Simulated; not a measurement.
Be2Se (6 atoms in the cell), run with an electronic-structure code.

```
crystal:
  lattice:
    - [4.8522174427, -1.783468886, 0.0007302312]
    - [4.8522174427, 1.783468886, 0.0007302312]
    - [-2.8319580726, 0.0, 5.1889728594]
  atoms:
    - { symbol: Be, position: [0.7161856644, 0.7161856644, 0.7657293053] }
    - { symbol: Be, position: [0.1813654727, 0.1813654727, 0.4949748588] }
    - { symbol: Be, position: [0.2838143356, 0.2838143356, 0.2342706947] }
    - { symbol: Be, position: [0.8186345273, 0.8186345273, 0.5050251412] }
    - { symbol: Se, position: [0.912756662, 0.912756662, 0.1943266315] }
    - { symbol: Se, position: [0.087243338, 0.087243338, 0.8056733685] }
basis:
  ecutwfc: 420
kpoints:
  mp_grid: { grid: [12, 12, 8] }
hamiltonian:
  xc: pbe
scf:
  occupations: { method: methfessel_paxton, width: 5.0 }
  max_iter: 80
output:
  forces: true
  eigenvalues: true
  stress: true
```

Command:
```bash
dft run input.yaml --threads 1 --pin off --max-ram 2560MiB --backend cpu --events-out ev --progress --plain --runs-dir out
```

> How does the iteration go?

It converged, after 7 iterations. The residual falls at every step. The input holds a fault (a smearing of electronvolts). The SCF closed all the same, which doesn't make the results meaningful for the real system.

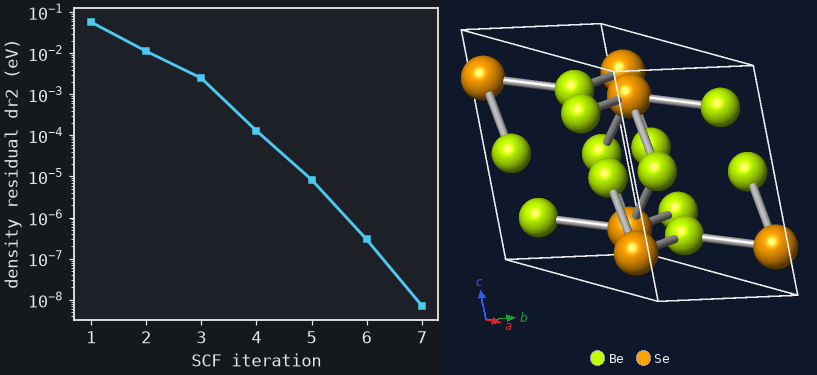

Beside the plot: the structure in its conventional cell.

SCF iterations of a calculation: density residual dr2. The starting density is a sum of atomic densities corrected by a trained network.

Cost: the run behind this (6 atoms in its input) took 60 s of wall time on one thread of AMD EPYC 7R43 (Zen 3), with a peak memory of 1.3 GiB. The host was shared, and the program was a development build.
